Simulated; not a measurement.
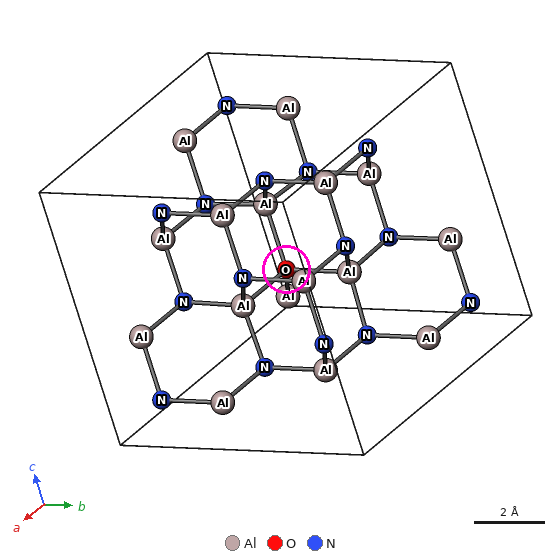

View from a general direction, drawn as a ball-and-stick model. The lines enclose the supercell; boundary atoms appear with their images. The host is AlN, in a cell of 32 sites, and the cell carries a charge of +1. A ring marks the defect's site.

What defect is present?

Oxygen on a nitrogen site (a substitutional impurity). It is bonded to four Al in a tetrahedral arrangement at about 2.0 Å.

The atoms were relaxed in the host's cell with DFT PBE, scalar-relativistic, plane waves, PAW.

The PBE relaxation behind this (32 atoms in its input) took 11 s of wall time on 4 threads (processor not recorded). The program was a development build.
